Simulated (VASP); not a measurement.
# Single-point calculation, with input and output: C

C (P6₃/mmc, 4 atoms in the cell), computed with Kohn-Sham DFT of a periodic cell, PBEsol, VASP PAW PBE potentials, recommended, no spin polarisation (VASP 6.6.1).

The structure derives from an entry of the Crystallography Open Database. It belongs to a series of runs on one base structure; here: relaxed again under DFT PBEsol, scalar-relativistic, plane waves, PAW.

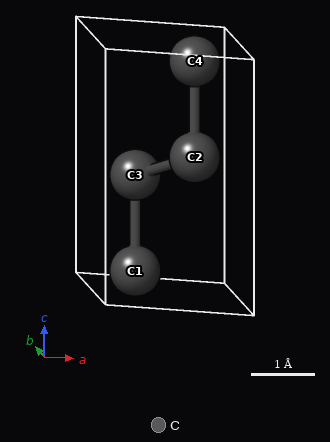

The structure as given in the input (ball-and-stick view of the cell of the calculation, seen slightly off an axis; atoms are numbered from 1 in the order of the input). Near neighbours in the crystal (not all of them lie inside the picture): C has 4 C at 1.53 to 1.56 Å.

## INCAR
```
SYSTEM = C
  PREC = Accurate
  ENCUT = 520
  EDIFF = 1E-6
  ISMEAR = 0
  SIGMA = 0.02
  LREAL = .FALSE.
  LASPH = .TRUE.
  NELM = 80
  ALGO = Normal
  ISIF = 2
  LWAVE = .FALSE.
  LCHARG = .TRUE.
  GGA = PS
  LELF = .TRUE.
  LVHAR = .TRUE.
  NBANDS = 16
```

## KPOINTS
```
regular mesh
0
G
  12 12 6
  0 0 0
```

## POSCAR
```
C
1.0
    2.4988207563      0.0000000000      0.0000000000
   -1.2494103782      2.1640422544      0.0000000000
    0.0000000000      0.0000000000      4.1608698963
C
4
Direct
    0.3333333333      0.6666666667      0.0628017747
    0.6666666667      0.3333333333      0.5628017747
    0.3333333333      0.6666666667      0.4371982253
    0.6666666667      0.3333333333      0.9371982253
```

Hardware: 1 thread of Intel Xeon (Granite Rapids), 64 GiB of memory available, shared host.

Run as:
```bash
cat potpaw_PBE.64/C/POTCAR > POTCAR
mpirun -np 1 vasp_std > vasp.out
```

## OSZICAR
```
N       E                     dE             d eps       ncg     rms          rms(c)
DAV:   1     0.158341757037E+02    0.15834E+02   -0.83052E+03  2448   0.971E+02
DAV:   2    -0.381650020954E+02   -0.53999E+02   -0.50405E+02  3408   0.186E+02
DAV:   3    -0.397671202537E+02   -0.16021E+01   -0.15980E+01  2992   0.269E+01
DAV:   4    -0.397727140365E+02   -0.55938E-02   -0.55930E-02  3056   0.196E+00
DAV:   5    -0.397727427511E+02   -0.28715E-04   -0.28709E-04  3040   0.123E-01    0.799E+00
DAV:   6    -0.387578356556E+02    0.10149E+01   -0.60702E-01  2800   0.486E+00    0.471E+00
DAV:   7    -0.384036535716E+02    0.35418E+00   -0.69756E-01  3120   0.538E+00    0.965E-01
DAV:   8    -0.384041830047E+02   -0.52943E-03   -0.14043E-02  2688   0.788E-01    0.413E-02
DAV:   9    -0.384042244091E+02   -0.41404E-04   -0.64909E-05  3248   0.677E-02    0.274E-02
DAV:  10    -0.384042438984E+02   -0.19489E-04   -0.10607E-05  2720   0.265E-02    0.766E-03
DAV:  11    -0.384042433985E+02    0.49988E-06   -0.27829E-07  2368   0.416E-03
   1 F= -.38404243E+02 E0= -.38404243E+02  d E =-.242042E-57
```

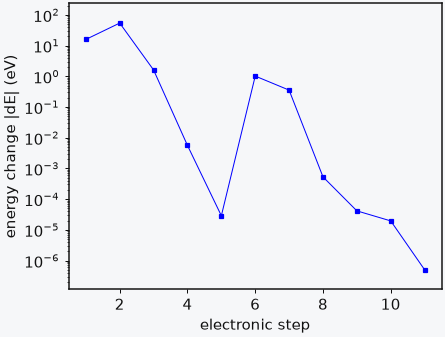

Convergence of the self-consistent field: energy change |dE| against the electronic step. It takes 11 electronic steps. The density is held fixed in the first few steps, and dE rises again when its update begins.

## Parts of OUTCAR
```
SYSTEM = C
   PREC = Accurate
   ENCUT = 520
   EDIFF = 1E-6
   ISMEAR = 0
   LREAL = .FALSE.
   LASPH = .TRUE.
   NELM = 80
   ISIF = 2
   GGA = PS

 ion  position               nearest neighbor table
   1  0.333  0.667  0.063-   4 1.53   4 1.53   4 1.53   3 1.56
   2  0.667  0.333  0.563-   3 1.53   3 1.53   3 1.53   4 1.56
   3  0.333  0.667  0.437-   2 1.53   2 1.53   2 1.53   1 1.56
   4  0.667  0.333  0.937-   1 1.53   1 1.53   1 1.53   2 1.56

  LATTYP: Found a hexagonal cell.
 ALAT       =     2.4988207563
 C/A-ratio  =     1.6651333977

  Lattice vectors:

 A1 = (   2.4988207563,   0.0000000000,   0.0000000000)
 A2 = (  -1.2494103782,   2.1640422544,   0.0000000000)
 A3 = (   0.0000000000,   0.0000000000,   4.1608698963)

Analysis of symmetry for initial positions (statically):
=====================================================================
 Subroutine PRICEL returns:
 Original cell was already a primitive cell.

 Routine SETGRP: Setting up the symmetry group for a
 hexagonal supercell.

 Subroutine GETGRP returns: Found 24 space group operations
 (whereof 12 operations were pure point group operations)
 out of a pool of 24 trial point group operations.

The static configuration has the point symmetry D_3d.
 The point group associated with its full space group is D_6h.

Analysis of symmetry for dynamics (positions and initial velocities):
=====================================================================
 Subroutine PRICEL returns:
 Original cell was already a primitive cell.

 Routine SETGRP: Setting up the symmetry group for a
 hexagonal supercell.

 Subroutine GETGRP returns: Found 24 space group operations
 (whereof 12 operations were pure point group operations)
 out of a pool of 24 trial point group operations.

The dynamic configuration has the point symmetry D_3d.
 The point group associated with its full space group is D_6h.

 Subroutine INISYM returns: Found 24 space group operations
 (whereof 12 operations are pure point group operations),
 and found     1 'primitive' translations

----------------------------------------------------------------------------------------

                                     Primitive cell

  volume of cell :      22.5001

  direct lattice vectors                    reciprocal lattice vectors
     2.498820756  0.000000000  0.000000000     0.400188768  0.231049093  0.000000000
    -1.249410378  2.164042254  0.000000000     0.000000000  0.462098186  0.000000000
     0.000000000  0.000000000  4.160869896     0.000000000  0.000000000  0.240334359

  length of vectors
     2.498820756  2.498820756  4.160869896     0.462098186  0.462098186  0.240334359

  position of ions in fractional coordinates (direct lattice)
     0.333333333  0.666666667  0.062801775
     0.666666667  0.333333333  0.562801775
     0.333333333  0.666666667  0.437198225
     0.666666667  0.333333333  0.937198225

  ion indices of the primitive-cell ions
   primitive index   ion index
                 1           1
                 2           2
                 3           3
                 4           4

----------------------------------------------------------------------------------------

 KPOINTS: regular mesh

Automatic generation of k-mesh.
 Grid dimensions read from file:
 generate k-points for:   12   12    6

 Generating k-lattice:

  Cartesian coordinates                     Fractional coordinates (reciprocal lattice)
     0.033349064  0.019254091  0.000000000     0.083333333  0.000000000  0.000000000
     0.000000000  0.038508182  0.000000000     0.000000000  0.083333333  0.000000000
     0.000000000  0.000000000  0.040055727     0.000000000  0.000000000  0.166666667

  Length of vectors
     0.038508182  0.038508182  0.040055727

  Shift w.r.t. Gamma in fractional coordinates (k-lattice)
     0.000000000  0.000000000  0.000000000

 Subroutine IBZKPT returns following result:
 ===========================================

 Found     76 irreducible k-points:

 Following reciprocal coordinates:
            Coordinates               Weight
  0.000000  0.000000  0.000000      1.000000
  0.083333 -0.000000  0.000000      6.000000
  0.166667  0.000000  0.000000      6.000000
  0.250000 -0.000000  0.000000      6.000000
  0.333333 -0.000000  0.000000      6.000000
  0.416667  0.000000  0.000000      6.000000
  0.500000 -0.000000  0.000000      3.000000
  0.083333  0.083333  0.000000      6.000000
  0.166667  0.083333  0.000000     12.000000
  0.250000  0.083333  0.000000     12.000000
  0.333333  0.083333  0.000000     12.000000
  0.416667  0.083333  0.000000     12.000000
  0.166667  0.166667  0.000000      6.000000
  0.250000  0.166667  0.000000     12.000000
  0.333333  0.166667  0.000000     12.000000
  0.416667  0.166667  0.000000      6.000000
  0.250000  0.250000  0.000000      6.000000
  0.333333  0.250000  0.000000     12.000000
  0.333333  0.333333  0.000000      2.000000
  0.000000  0.000000  0.166667      2.000000
  0.083333 -0.000000  0.166667     12.000000
  0.166667  0.000000  0.166667     12.000000
  0.250000 -0.000000  0.166667     12.000000
  0.333333 -0.000000  0.166667     12.000000
 [... further k-points ...]
   k-points           NKPTS =     76   k-points in BZ     NKDIM =     76   number of bands    NBANDS=     16
   number of dos      NEDOS =    301   number of ions     NIONS =      4
   total plane-waves  NPLWV =  12800
   dimension x,y,z NGX =    20 NGY =   20 NGZ =   32
   dimension x,y,z NGXF=    40 NGYF=   40 NGZF=   64
   ions per type =               4
   NGX,Y,Z   is equivalent  to a cutoff of  13.31, 13.31, 12.79 a.u.
   NGXF,Y,Z  is equivalent  to a cutoff of  26.61, 26.61, 25.57 a.u.
 SYSTEM =  C
   PREC   = accura    normal or accurate (medium, high low for compatibility)
   ISTART =      0    job   : 0-new  1-cont  2-samecut
   ICHARG =      2    charge: 1-file 2-atom 10-const
   ISPIN  =      1    spin polarized calculation?
   LNONCOLLINEAR =      F non collinear calculations
   LSORBIT =      F    spin-orbit coupling
   LASPH  =      T    aspherical Exc in radial PAW
   ENCUT  =  520.0 eV  38.22 Ry    6.18 a.u.   4.65  4.65  7.74*2*pi/ulx,y,z
   NELM   =     80;   NELMIN=  2; NELMDL= -5     # of ELM steps
   EDIFF  = 0.1E-05   stopping-criterion for ELM
   LREAL  =      F    real-space projection
   EDIFFG = 0.1E-04   stopping-criterion for IOM
   NSW    =      0    number of steps for IOM
   IBRION =     -1    ionic relax: 0-MD 1-quasi-New 2-CG
   NFREE  =      0    steps in history (QN), initial steepest desc. (CG)
   ISIF   =      2    stress and relaxation
   ISYM   =      2    0-nonsym 1-usesym 2-fastsym
   POTIM  = 0.5000    time-step for ionic-motion
   TEBEG  =    0.0;   TEEND  =   0.0 temperature during run
   PSTRESS=    0.0 pullay stress
   NELECT =      16.0000    total number of electrons
   NUPDOWN=      -1.0000    fix difference up-down
   EMIN   =  10.00;   EMAX   =-10.00  energy-range for DOS
   EFERMI =   0.00;   METHOD = LEGACY
   ISMEAR =     0;   SIGMA  =   0.02  broadening in eV -4-tet -1-fermi 0-gaus
   EFERMI_NEDOS =   21; number of points for ismear=-14 and -15
   IALGO  =     38    algorithm
   IMIX   =      4    mixing-type and parameters
     AMIX     =   0.40;   BMIX     =  1.00
     AMIX_MAG =   1.60;   BMIX_MAG =  1.00
  volume/ion in A,a.u.               =       5.63        37.96
  Fermi-wavevector in a.u.,A,eV,Ry     =   1.461234  2.761332 29.051234  2.135205
  Thomas-Fermi vector in A             =   2.577590
   LORBIT       =      0    0 simple, 1 ext, 2 COOP (PROOUT), +10 PAW based schemes
   GGA     = PS    functional components
   LHFCALC =     F    Hartree Fock is set to
   AEXX    =    0.0000 exact exchange contribution
   IVDW    =     0    specifies the selected vdW correction
   LEPSILON=     F    determine dielectric tensor
   LRPA    =     F    only Hartree local field effects (RPA)
 non-spin polarized calculation
 Gauss-broadening in eV      SIGMA  =   0.02
  energy-cutoff  :      520.00
  volume of cell :       22.50
 maximum number of plane-waves:       622
 NGX is ok and might be reduce to    20
   NGX =  9   NGY =  9   NGZ = 15

 number of electron      15.9999999 magnetization

 Free energy of the ion-electron system (eV)
  ---------------------------------------------------
  ext. energy  EPLUGINS =         0.00000000
  ---------------------------------------------------
  free energy    TOTEN  =       -38.40424340 eV

  energy without entropy =      -38.40424340  energy(sigma->0) =      -38.40424340

 E-fermi :  10.3509     XC(G=0): -13.4677     alpha+bet :-17.8174

 val. band max:       10.1298860720   @ k =   0.0000   0.0000   0.0000
 cond. band min:      13.1720997694   @ k =   0.3333   0.3333   0.0000
 fundamental gap:      3.0422136974
 Fermi energy:        10.3508954114

 k-point     1 :       0.0000    0.0000    0.0000
  band No.  band energies     occupation
      1     -11.8260      2.00000
      2      -6.1561      2.00000
      3      -3.7602      2.00000
      4       7.0061      2.00000
      5       7.0061      2.00000
      6       9.6231      2.00000
      7      10.1299      2.00000
      8      10.1299      2.00000
      9      15.0508      0.00000
     10      15.0508      0.00000
     11      15.4309      0.00000
     12      18.3502      0.00000
     13      19.6631      0.00000
     14      19.6631      0.00000
     15      24.4961      0.00000
     16      27.8826      0.00000

 k-point     2 :       0.0833   -0.0000    0.0000
  band No.  band energies     occupation
      1     -11.6518      2.00000
      2      -5.9998      2.00000
      3      -3.5963      2.00000
      4       6.1397      2.00000
      5       6.6440      2.00000
      6       9.3647      2.00000
      7       9.3954      2.00000
      8       9.8091      2.00000
      9      15.1488      0.00000
     10      15.5180      0.00000
     11      15.7390      0.00000
     12      18.8899      0.00000
     13      19.8102      0.00000
     14      20.2190      0.00000
     15      24.6932      0.00000
     16      27.2159      0.00000

 k-point     3 :       0.1667    0.0000    0.0000
  band No.  band energies     occupation
      1     -11.1312      2.00000
      2      -5.5321      2.00000
      3      -3.1149      2.00000
      4       4.1091      2.00000
      5       5.8206      2.00000
      6       7.6737      2.00000
      7       8.6473      2.00000
      8       9.0615      2.00000
      9      15.1447      0.00000
     10      16.3629      0.00000
     11      16.5577      0.00000
     12      20.0808      0.00000
     13      20.1083      0.00000
     14      21.6305      0.00000
     15      25.1078      0.00000
     16      25.2919      0.00000

 k-point     4 :       0.2500   -0.0000    0.0000
  band No.  band energies     occupation
      1     -10.2710      2.00000
      2      -4.7582      2.00000
      3      -2.3671      2.00000
      4       1.7034      2.00000
      5       4.9311      2.00000
      6       5.5744      2.00000
      7       7.5453      2.00000
      8       8.2344      2.00000
      9      14.9740      0.00000
     10      17.0502      0.00000
     11      17.5400      0.00000
     12      20.2279      0.00000
     13      20.3690      0.00000
     14      23.4142      0.00000
     15      24.7531      0.00000
     16      25.7203      0.00000

 k-point     5 :       0.3333   -0.0000    0.0000
  band No.  band energies     occupation
      1      -9.0878      2.00000
      2      -3.6898      2.00000
      3      -1.7824      2.00000
      4      -0.3081      2.00000
      5       3.4184      2.00000
      6       4.2011      2.00000
      7       6.1740      2.00000
      8       7.5459      2.00000
      9      14.7531      0.00000
     10      17.7306      0.00000
     11      18.1133      0.00000
     12      19.1458      0.00000
     13      20.6061      0.00000
     14      24.7121      0.00000
     15      25.1180      0.00000
     16      26.4104      0.00000

 [... the levels of 18 k-points are left out ...]

 k-point    24 :       0.3333   -0.0000    0.1667
  band No.  band energies     occupation
      1      -8.9035      2.00000
      2      -4.7513      2.00000
      3      -1.0872      2.00000
      4       0.4680      2.00000
      5       2.8013      2.00000
      6       4.3639      2.00000
      7       6.4474      2.00000
      8       7.2161      2.00000
      9      14.7932      0.00000
     10      17.1491      0.00000
     11      18.3205      0.00000
     12      18.6630      0.00000
     13      22.0080      0.00000
     14      22.9708      0.00000
     15      24.6677      0.00000
     16      27.1417      0.00000

 [... further k-points ...]

------------------------ aborting loop because EDIFF is reached ----------------------------------------

  FORCE on cell =-STRESS in cart. coord.  units (eV):
  Direction    XX          YY          ZZ          XY          YZ          ZX
  --------------------------------------------------------------------------------------
  -------------------------------------------------------------------------------------
  Total        0.1580190      0.1580190      0.1385803     -0.0000000     -0.0000000     -0.0000000
  in kB       11.2521362     11.2521362      9.8679544     -0.0000000     -0.0000000     -0.0000000
  external PRESSURE =      10.7907423 kB  Pullay stress =       0.0000000 kB

 VOLUME and BASIS-vectors are now :
 -----------------------------------------------------------------------------
  energy-cutoff  :      520.00
  volume of cell :       22.50
      direct lattice vectors                 reciprocal lattice vectors
     2.498820756  0.000000000  0.000000000     0.400188768  0.231049093  0.000000000
    -1.249410378  2.164042254  0.000000000     0.000000000  0.462098186  0.000000000
     0.000000000  0.000000000  4.160869896     0.000000000  0.000000000  0.240334359

 POSITION                                       TOTAL-FORCE (eV/Angst)
 -----------------------------------------------------------------------------------
     -0.00000      1.44269      0.26131         0.000000     -0.000000      0.005146
      1.24941      0.72135      2.34174        -0.000000      0.000000      0.005146
     -0.00000      1.44269      1.81912         0.000000     -0.000000     -0.005146
      1.24941      0.72135      3.89956        -0.000000      0.000000     -0.005146
 -----------------------------------------------------------------------------------
    total drift:                               -0.000000      0.000000     -0.000000

  FREE ENERGIE OF THE ION-ELECTRON SYSTEM (eV)
  ---------------------------------------------------
  free  energy   TOTEN  =       -38.4042433985 eV

  energy  without entropy=      -38.4042433985  energy(sigma->0) =      -38.40424340
```

## CONTCAR
```
C
   1.00000000000000
     2.4988207562999998    0.0000000000000000    0.0000000000000000
    -1.2494103781999999    2.1640422544000000    0.0000000000000000
     0.0000000000000000    0.0000000000000000    4.1608698963000004
  C
     4
Direct
     0.3333333332999970    0.6666666667000030    0.0628017746999987
     0.6666666667000030    0.3333333332999970    0.5628017746999987
     0.3333333332999970    0.6666666667000030    0.4371982253000013
     0.6666666667000030    0.3333333332999970    0.9371982253000013

  0.00000000E+00  0.00000000E+00  0.00000000E+00
  0.00000000E+00  0.00000000E+00  0.00000000E+00
  0.00000000E+00  0.00000000E+00  0.00000000E+00
  0.00000000E+00  0.00000000E+00  0.00000000E+00
```

## Results in brief

```json
{"quantity": "outcome", "value": "converged"}
{"quantity": "space group (tolerance 0.01 Å)", "value": "P6₃/mmc (194)"}
{"quantity": "electrons treated", "value": "16"}
{"quantity": "free energy", "value": "−38.4042 eV"}
{"quantity": "Fermi energy", "value": "10.351 eV"}
{"quantity": "gap on the k-point mesh", "value": "3.04 eV"}
{"quantity": "pressure", "value": "1.08 GPa"}
{"quantity": "largest force (length of the vector)", "value": "0.005 eV/Å"}
{"quantity": "wall time", "value": "9.3 s"}
{"quantity": "peak memory", "value": "0.14 GiB"}
```
